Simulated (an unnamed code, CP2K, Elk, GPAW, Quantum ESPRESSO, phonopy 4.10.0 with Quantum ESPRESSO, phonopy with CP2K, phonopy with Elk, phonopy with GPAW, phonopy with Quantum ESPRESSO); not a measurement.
# HgTe (Coloradoite): frozen phonons in the unit cell

Is this structure of HgTe (Coloradoite) stable at the zone centre, and do the programs agree?

Calculated with Quantum ESPRESSO 7.5; DFT LDA, scalar-relativistic, plane waves, JTH PAW pseudopotentials (first level).

The database entry behind the starting cell differs from later determinations by our own check (about 0.5 % short), so it need not match the best structure at ambient conditions.

### 1. Set-up

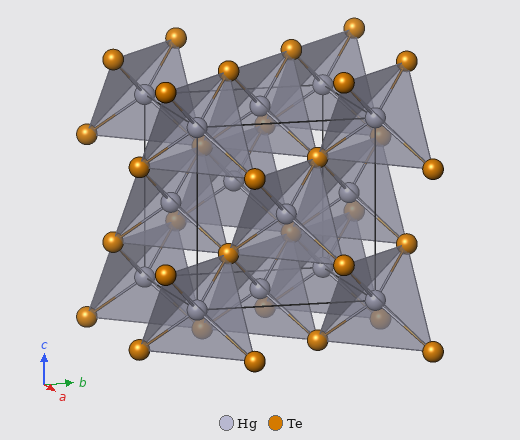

Start, viewed slightly off an axis; mercury light grey, tellurium orange. This picture shows the conventional cell, with its axes. Some periodic images of atoms are drawn too.

### 2. A probe with smearing

A cheap run with smearing and empty bands tells whether the crystal has a gap, which sets the smearing width and the k meshes later on.

This step: DFT PBEsol, scalar-relativistic, plane waves, PAW; PAW set soft_1 (unnamed code).

Input file input.yaml:

```yaml
crystal:
  lattice:
    - [-3.2145, 0.0, 3.2145]
    - [0.0, 3.2145, 3.2145]
    - [-3.2145, 3.2145, 0.0]
  atoms:
    - { symbol: Hg, position: [0.0, 0.0, 0.0] }
    - { symbol: Te, position: [0.25, 0.25, 0.25] }
kpoints:
  mp_grid: { grid: [6, 6, 6] }
hamiltonian:
  xc: pbesol
  pseudopotentials: { kind: paw, paw: { folder: soft_1 }, xc_functional: pbe }
scf:
  occupations: { method: gaussian, width: 0.1 }
output:
  forces: true
  stress: true
  eigenvalues: true
```

Started as:

```
> dft run input.yaml --threads 4 --pin off --max-ram 9216MiB --backend cpu --events-out ev --progress --plain --runs-dir out
```

Numbers of over 12 decimals in the logs are rounded to 6 here.

The program printed:

```text
Engine: dft, x86_64-unknown-linux-gnu
Pseudopotentials: kind: paw
Pseudopotential: Hg, paw, valence charge 20, recommended cutoff 420 eV (normal), soft_1/Hg.paw
Pseudopotential: Te, paw, valence charge 16, recommended cutoff 420 eV (normal), soft_1/Te.paw
Functional definition: PBEsol
  exchange = pbesol_x
  correlation = pbesol_c
Crystal: 2 atoms, lattice volume = 66.431 Å³
Basis set: ecut = 420 eV, 1291 PW (Γ), exchange–correlation on 64×64×64 points (8 copies of the dense FFT grid, shifted against one another)
Bands: 22, of which v1, the nominal top of the filled ones, is band 18 counted from 1 (17 counted from 0)
Symmetry: 24 space group operations
Space group: F-43m (ITA 216), of the structure as read, at distance tolerance 4.1e-5 Å
k-points: 16 of 216 (time reversal used)
Non-local potential: Hg, projectors of the file, l = 0: 3, l = 1: 2, l = 2: 2, l = 3: 1
[...]
E_ewald      = -3943.057611
  E_core_change = 0.703521  (= ΣΔE_core)
  E_smearing   = -0.000714  (= −TS)
  E_closure    = -0.000000  (closes the sum)
  Σ components = -20571.835121   (vs F -20571.835121, Δ=0.00e0)
--- Forces (eV/Å), atoms counted from 1 ---
  atom   1  Hg     0.00000000    -0.00000000    -0.00000000
  atom   2  Te     0.00000000     0.00000000    -0.00000000
  max |Σ_I F_I| component: 1.13e-16 eV/Å
--- Stress (GPa, compression-positive) ---
        1.807907       0.000000       0.000000
        0.000000       1.807907      -0.000000
        0.000000       0.000000       1.807907
  P = ⅓ Tr σ = 1.8079 GPa (18.079 kbar)
--- Band table (eV; the first three rows and the last of 16) ---
  k-point 0: bands = [... 14 lower, 1.9624, 8.0761, 8.8479, 8.8479, 8.8479, 13.0157, 13.0157, 13.0157]
  k-point 1: bands = [... 14 lower, 1.9592, 6.4405, 8.5448, 8.5448, 9.6191, 13.0409, 13.4018, 13.4018]
  k-point 2: bands = [... 14 lower, 1.9688, 4.4304, 8.0417, 8.0417, 9.5891, 13.8056, 13.8056, 14.6082]
  k-point 15: bands = [... 14 lower, 2.5647, 3.2196, 6.1649, 6.2648, 11.5843, 12.4086, 15.2628, 15.4287]
[key lines of the parts left out:]
SCF converged after 7 iterations
Free energy (F): -20571.835121 eV
Fermi energy:    8.878380 eV
```

The job ended after 0.76 s (4 threads of Intel Xeon at 2.60GHz (Ice Lake), shared host; peak memory 0.41 GiB).

Worked out from the results:

```
pressure          : 1.808 GPa
volume per atom   : 33.22 Å³
gap on the k-mesh : 0 eV
```

No gap opens on this mesh, so smearing is kept; the start stands at 1.8 GPa.

### 3. The level's own cell, Quantum ESPRESSO LDA

A level has its own equilibrium cell, which is sought here; levels that aren't relaxed below take the first one's cell. Plane waves with JTH PAW potentials: the basis doesn't move with the atoms and converges with the cutoff.

This step: DFT LDA, scalar-relativistic, plane waves, JTH PAW pseudopotentials (Quantum ESPRESSO 7.5).

Input file relax.py:

```python
import os
import numpy as np
from ase.io import read, write
from ase.calculators.espresso import Espresso, EspressoProfile
from ase.constraints import FixSymmetry
from ase.optimize import BFGS
from ase.filters import FrechetCellFilter

def calculator(label):
    return Espresso(profile=EspressoProfile(command='mpirun -n 4 pw.x -nk 4', pseudo_dir=os.path.abspath('pseudo')), directory=label,
                    pseudopotentials={'Hg': 'Hg.upf', 'Te': 'Te.upf'}, kpts=(12, 12, 12),
                    input_data=dict(ecutwfc=54.0, ecutrho=270.0, occupations='smearing', smearing='fd', degauss=0.00735, conv_thr=1e-10,
                                    mixing_beta=0.7, electron_maxstep=200, tprnfor=True, tstress=True))

atoms = read('POSCAR')
atoms.set_constraint(FixSymmetry(atoms, symprec=1e-3))
atoms.calc = calculator('relax')
opt = BFGS(FrechetCellFilter(atoms), trajectory='relax.traj')
if not opt.run(fmax=0.002, steps=80):
    raise RuntimeError('relaxation not converged')
print('cell', atoms.cell.cellpar().round(4), 'volume per atom', round(atoms.get_volume() / len(atoms), 4))
```

Input file POSCAR:

```
Hg Te
 1.0000000000000000
    -3.2145000000000001    0.0000000000000000    3.2145000000000001
     0.0000000000000000    3.2145000000000001    3.2145000000000001
    -3.2145000000000001    3.2145000000000001    0.0000000000000000
 Hg  Te 
   1   1
Direct
 -0.0000000000000000  0.0000000000000000 -0.0000000000000000
  0.2500000000000000  0.2500000000000000  0.2500000000000000
```

Started as:

```
> python relax.py
```

The program printed:

```text
[clock times left out]
Step          Energy          fmax
BFGS:    0   -15440.849198        0.075236
BFGS:    1   -15440.849417        0.058832
BFGS:    2   -15440.849771        0.000522
cell [ 4.5572  4.5572  4.5572 60.     60.     60.    ] volume per atom 33.462
```

Step by step:

```
step  energy less that of the first step (eV)  volume (Å³)
   1                                   0.0000        66.43
   2                                  -0.0002        66.54
   3                                  -0.0006        66.92
```

```
conventional cell, symmetrised  before  after  change
                         a (Å)   6.429  6.445  +0.2 %
                         b (Å)   6.429  6.445  +0.2 %
                         c (Å)   6.429  6.445  +0.2 %
              volume (Å³/atom)   33.22  33.46  +0.7 %
```

Final coordinates:

```
Hg Te
1.0
    -3.22243    0.00000    3.22243
     0.00000    3.22243    3.22243
    -3.22243    3.22243    0.00000
Hg Te
1 1
Direct
  0.00000 0.00000 0.00000
  0.25000 0.25000 0.25000
```

Numbers from this step:

```yaml
volume_per_atom: 33.46 Å³
```

The cutoff is raised for this step, since the stress converges more slowly than the forces and a low one would shrink the cell.

### 4. Forces on displaced atoms, Quantum ESPRESSO LDA (own cell)

At the zone centre all cells move alike, so single atoms of the unit cell are moved, by 0.01 Å along the few directions that symmetry leaves unlike.

Input file forces.py:

```python
import os
import numpy as np
from ase.io import read, write
from ase.calculators.espresso import Espresso, EspressoProfile
from glob import glob

def calculator(label):
    return Espresso(profile=EspressoProfile(command='mpirun -n 4 pw.x -nk 4', pseudo_dir=os.path.abspath('pseudo')), directory=label,
                    pseudopotentials={'Hg': 'Hg.upf', 'Te': 'Te.upf'}, kpts=(12, 12, 12),
                    input_data=dict(ecutwfc=40.0, ecutrho=200.0, occupations='smearing', smearing='fd', degauss=0.00735, conv_thr=1e-10,
                                    mixing_beta=0.7, electron_maxstep=200, tprnfor=True, tstress=False))

forces = []
for name in sorted(glob('POSCAR-*')):
    atoms = read(name, format='vasp')
    atoms.calc = calculator(name.replace('POSCAR', 'disp'))
    forces.append(atoms.get_forces())
    print(name, 'energy', round(atoms.get_potential_energy(), 6), 'eV  largest force', round(float(abs(forces[-1]).max()), 5), 'eV/A', flush=True)
np.save('forces.npy', np.array(forces))
```

Input file POSCAR:

```
Hg Te
 1.0000000000000000
    -3.2224327000000010    0.0000000000000000    3.2224327000000015
     0.0000000000000000    3.2224327000000015    3.2224327000000015
    -3.2224327000000010    3.2224327000000015    0.0000000000000000
 Hg  Te 
   1   1
Direct
  0.0000000000000000  0.0000000000000000 -0.0000000000000000
  0.2500000000000000  0.2500000000000000  0.2500000000000000
```

Input file displace.py:

```python
import phonopy
from phonopy.interface.calculator import read_crystal_structure, write_supercells_with_displacements

cell, info = read_crystal_structure('POSCAR', interface_mode='vasp')
ph = phonopy.Phonopy(cell, supercell_matrix=[1, 1, 1], primitive_matrix='P')
ph.generate_displacements(distance=0.01)
write_supercells_with_displacements('vasp', ph.supercell, ph.supercells_with_displacements)
ph.save('phonopy_disp.yaml')
print(len(ph.supercells_with_displacements), 'displaced supercells of', len(ph.supercell), 'atoms')
```

Started as:

```
> python displace.py
> python forces.py
```

The program printed:

```text
POSCAR-001 energy -15440.84372 eV  largest force 0.02844 eV/A
POSCAR-002 energy -15440.84372 eV  largest force 0.02843 eV/A
```

The largest force component is 0.028 eV/Å. The forces are taken at 40 Ry, well under the cutoff of the relaxation, so they carry a larger basis error.

### 5. From forces to phonons, Quantum ESPRESSO LDA (own cell)

Forces over shifts give the constants, symmetry fills in the rest, and the drift of the forces is removed so that the acoustic modes vanish at Γ.

Input file phonons.py:

```python
import numpy as np
import phonopy

ph = phonopy.load('phonopy_disp.yaml', produce_fc=False, is_nac=False)
f = np.load('forces.npy')
ph.forces = f - f.mean(axis=1, keepdims=True)
ph.produce_force_constants()
ph.symmetrize_force_constants()
ph.run_qpoints([[0, 0, 0]])
print('THz', np.round(ph.qpoints.frequencies[0], 3))
ph.set_irreps([0, 0, 0], degeneracy_tolerance=0.05)
ph.show_irreps()
```

Started as:

```
> python phonons.py
```

The program printed:

```text
THz [-0.   -0.   -0.    3.55  3.55  3.55]

-------------------------------
  Irreducible representations
-------------------------------
q-point: [0. 0. 0.]
Point group: -43m
Point group at q-point: -43m

Original rotation matrices:

     1         2         3         4         5         6
 --------  --------  --------  --------  --------  --------
  1  0  0  -1 -1 -1   0  1  0   0  0  1   0  0  1   1  0  0
  0  1  0   0  0  1   1  0  0  -1 -1 -1  -1 -1 -1   0  1  0
  0  0  1   1  0  0  -1 -1 -1   0  1  0   1  0  0  -1 -1 -1

     7         8         9        10        11        12
 --------  --------  --------  --------  --------  --------
 -1 -1 -1   0  1  0   0  0  1   1  0  0  -1 -1 -1   0  1  0
  0  0  1   1  0  0   0  1  0   0  0  1   1  0  0  -1 -1 -1
  0  1  0   0  0  1  -1 -1 -1   0  1  0   0  0  1   1  0  0

    13        14        15        16        17        18
 --------  --------  --------  --------  --------  --------
  1  0  0  -1 -1 -1   0  1  0   0  0  1  -1 -1 -1   0  1  0
 -1 -1 -1   0  1  0   0  0  1   1  0  0   0  1  0   0  0  1
  0  1  0   0  0  1   1  0  0  -1 -1 -1   1  0  0  -1 -1 -1

    19        20        21        22        23        24
 --------  --------  --------  --------  --------  --------
  0  0  1   1  0  0   0  1  0   0  0  1   1  0  0  -1 -1 -1
  1  0  0  -1 -1 -1  -1 -1 -1   0  1  0   0  0  1   1  0  0
  0  1  0   0  0  1   0  0  1   1  0  0  -1 -1 -1   0  1  0

Transformation matrix:

-0.500  0.000 -0.500
 0.000  0.500  0.500
 0.500  0.500  0.000

Rotation matrices after transformation matrix:

     E        S4        C2        S4        C2        sgd
 --------  --------  --------  --------  --------  --------
  1  0  0   0  1  0  -1  0  0   0 -1  0   1  0  0   0  1  0
  0  1  0  -1  0  0   0 -1  0   1  0  0   0 -1  0   1  0  0
  0  0  1   0  0 -1   0  0  1   0  0 -1   0  0 -1   0  0  1

    C2        sgd       C3        sgd       C3        S4
 --------  --------  --------  --------  --------  --------
 -1  0  0   0 -1  0   0  0  1   0  0 -1   0  0  1   0  0 -1
  0  1  0  -1  0  0   1  0  0   0  1  0  -1  0  0   0 -1  0
  0  0 -1   0  0  1   0  1  0  -1  0  0   0 -1  0   1  0  0

    C3        sgd       C3        S4        C3        S4
 --------  --------  --------  --------  --------  --------
  0  0 -1   0  0  1   0  0 -1   0  0  1   0  1  0  -1  0  0
  1  0  0   0  1  0  -1  0  0   0 -1  0   0  0  1   0  0 -1
  0 -1  0   1  0  0   0  1  0  -1  0  0   1  0  0   0  1  0

    C3        sgd       C3        sgd       C3        S4
 --------  --------  --------  --------  --------  --------
  0 -1  0   1  0  0   0 -1  0   1  0  0   0  1  0  -1  0  0
  0  0  1   0  0 -1   0  0 -1   0  0  1   0  0 -1   0  0  1
 -1  0  0   0 -1  0   1  0  0   0  1  0  -1  0  0   0 -1  0

Character table:

  1 (  -0.000): T2
    ( 3,   0.0) ( 1, 180.0) ( 1, 180.0) ( 1, 180.0) ( 1, 180.0) ( 1,   0.0)
    ( 1, 180.0) ( 1,   0.0) ( 0,   0.0) ( 1,   0.0) ( 0,   0.0) ( 1, 180.0)
    ( 0,   0.0) ( 1,   0.0) ( 0,   0.0) ( 1, 180.0) ( 0,   0.0) ( 1, 180.0)
    ( 0,   0.0) ( 1,   0.0) ( 0,   0.0) ( 1,   0.0) ( 0,   0.0) ( 1, 180.0)

  4 (   3.550): T2
    ( 3,   0.0) ( 1, 180.0) ( 1, 180.0) ( 1, 180.0) ( 1, 180.0) ( 1,   0.0)
    ( 1, 180.0) ( 1,   0.0) ( 0,   0.0) ( 1,   0.0) ( 0,   0.0) ( 1, 180.0)
    ( 0,   0.0) ( 1,   0.0) ( 0,   0.0) ( 1, 180.0) ( 0,   0.0) ( 1, 180.0)
    ( 0,   0.0) ( 1,   0.0) ( 0,   0.0) ( 1,   0.0) ( 0,   0.0) ( 1, 180.0)
```

Numbers from this step:

```yaml
highest_optical_zone_centre_mode_no_lo_to_term: 118.4 cm⁻¹
lowest_optical_zone_centre_mode: 118.4 cm⁻¹
```

No LO-TO term; unit eigenvectors of the mass-weighted matrix. The modes at Γ (shares of kinetic energy by element, %):

```
mode  frequency (cm⁻¹)  symmetry  Hg %  Te %
   1               0.0        T2    61    39
   2               0.0        T2    61    39
   3               0.0        T2    61    39
   4             118.4        T2    39    61
   5             118.4        T2    39    61
   6             118.4        T2    39    61
```

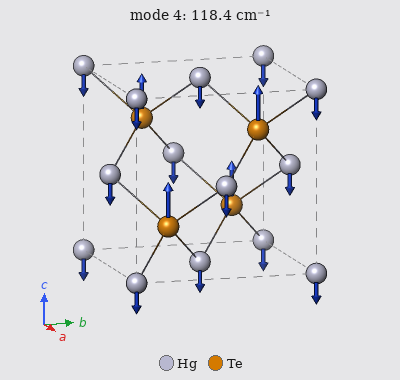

Displacement patterns of mode 4 at Γ; arrows are exaggerated. Bonds to atoms that aren't drawn are left out. Some periodic images of atoms are drawn too.

The lowest optical mode at Γ lies at 118 cm⁻¹.

### 6. Relaxing the cell, GPAW LDA

A level has its own equilibrium cell, which is sought here; levels that aren't relaxed below take the first one's cell. Plane waves don't move with the atoms and converge with the cutoff; the PAW setups add fixed atomic parts.

This step: DFT LDA, scalar-relativistic, plane waves, GPAW PAW setups (GPAW 26.7.0).

Input file relax.py:

```python
import os
import numpy as np
from ase.io import read, write
from gpaw import GPAW, PW, FermiDirac
from ase.constraints import FixSymmetry
from ase.optimize import BFGS
from ase.filters import FrechetCellFilter

def calculator(label):
    return GPAW(mode=PW(650), xc='LDA', kpts={'size': (12, 12, 12), 'gamma': True}, occupations=FermiDirac(0.1),
                convergence={'forces': 1e-4, 'density': 1e-7}, maxiter=200, txt=label + '.txt')

atoms = read('POSCAR')
atoms.set_constraint(FixSymmetry(atoms, symprec=1e-3))
atoms.calc = calculator('relax')
opt = BFGS(FrechetCellFilter(atoms), trajectory='relax.traj')
if not opt.run(fmax=0.002, steps=80):
    raise RuntimeError('relaxation not converged')
print('cell', atoms.cell.cellpar().round(4), 'volume per atom', round(atoms.get_volume() / len(atoms), 4))
```

POSCAR is that of step 4.

Started as:

```
> mpirun -n 4 gpaw python relax.py
```

The program printed:

```text
[clock times left out]
Step          Energy          fmax
BFGS:    0       -5.928265        0.069158
BFGS:    1       -5.928432        0.054858
BFGS:    2       -5.928677        0.000597
cell [ 4.5463  4.5463  4.5463 60.     60.     60.    ] volume per atom 33.223
cell [ 4.5463  4.5463  4.5463 60.     60.     60.    ] volume per atom 33.223
cell [ 4.5463  4.5463  4.5463 60.     60.     60.    ] volume per atom 33.223
cell [ 4.5463  4.5463  4.5463 60.     60.     60.    ] volume per atom 33.223
```

Relaxation path:

```
step  energy less that of the first step (eV)  volume (Å³)
   1                                   0.0000        66.92
   2                                  -0.0002        66.82
   3                                  -0.0004        66.45
```

```
conventional cell, symmetrised  before  after  change
                         a (Å)   6.445  6.429  -0.2 %
                         b (Å)   6.445  6.429  -0.2 %
                         c (Å)   6.445  6.429  -0.2 %
              volume (Å³/atom)   33.46  33.22  -0.7 %
```

The relaxed structure:

```cif
data_structure
_symmetry_space_group_name_H-M 'P 1'
_symmetry_Int_Tables_number 1
_cell_length_a 4.5463
_cell_length_b 4.5463
_cell_length_c 4.5463
_cell_angle_alpha 60.000
_cell_angle_beta 60.000
_cell_angle_gamma 60.000
_cell_volume 66.45
loop_
_atom_site_label
_atom_site_type_symbol
_atom_site_fract_x
_atom_site_fract_y
_atom_site_fract_z
_atom_site_occupancy
Hg1 Hg 0.00000 0.00000 0.00000 1
Te2 Te 0.25000 0.25000 0.25000 1
```

Numbers from this step:

* volume per atom: 33.22 Å³

Its volume is 0.7 % below that of the first level. The cutoff is raised for this step, since the stress converges more slowly than the forces and a low one would shrink the cell.

### 7. Forces on displaced atoms, GPAW LDA (own cell)

Input file forces.py:

```python
import os
import numpy as np
from ase.io import read, write
from gpaw import GPAW, PW, FermiDirac
from glob import glob
from ase.parallel import parprint, world

def calculator(label):
    return GPAW(mode=PW(500), xc='LDA', kpts={'size': (12, 12, 12), 'gamma': True}, occupations=FermiDirac(0.1),
                convergence={'forces': 1e-4, 'density': 1e-7}, maxiter=200, txt=label + '.txt')

forces = []
for name in sorted(glob('POSCAR-*')):
    atoms = read(name, format='vasp')
    atoms.calc = calculator(name.replace('POSCAR', 'disp'))
    forces.append(atoms.get_forces())
    parprint(name, 'energy', round(atoms.get_potential_energy(), 6), 'eV  largest force', round(float(abs(forces[-1]).max()), 5), 'eV/A', flush=True)
if world.rank == 0:
    np.save('forces.npy', np.array(forces))
```

Input file POSCAR:

```
Hg Te
 1.0000000000000000
    -3.2147432999999994    0.0000000000000000    3.2147432999999999
     0.0000000000000000    3.2147433000000007    3.2147432999999999
    -3.2147432999999994    3.2147433000000007    0.0000000000000000
 Hg  Te 
   1   1
Direct
  0.0000000000000000  0.0000000000000000 -0.0000000000000000
  0.2500000000000000  0.2500000000000000  0.2500000000000000
```

displace.py is that of step 4.

Started as:

```
> python displace.py
> mpirun -n 4 gpaw python forces.py
```

The program printed:

```text
POSCAR-001 energy -5.920198 eV  largest force 0.02743 eV/A
POSCAR-002 energy -5.920198 eV  largest force 0.02743 eV/A
```

Numbers from this step:

```yaml
net_force_left_over_by_displaced_cell: 0, 0 eV/Å
```

The largest force component is 0.027 eV/Å.

(Part 1 of 2 ends here.)

[Host names and launcher messages were left out of these logs when they were recorded.]

[Logs are printed without paths, hosts, clocks, repeated set-up lines and the standing remarks that a program may print on its own settings, such as how far it seeks lower states.]

[Hosts, paths, dates, database ids (printed as entryN), source tags and the programs' standing remarks are cut or masked in the printed files.]
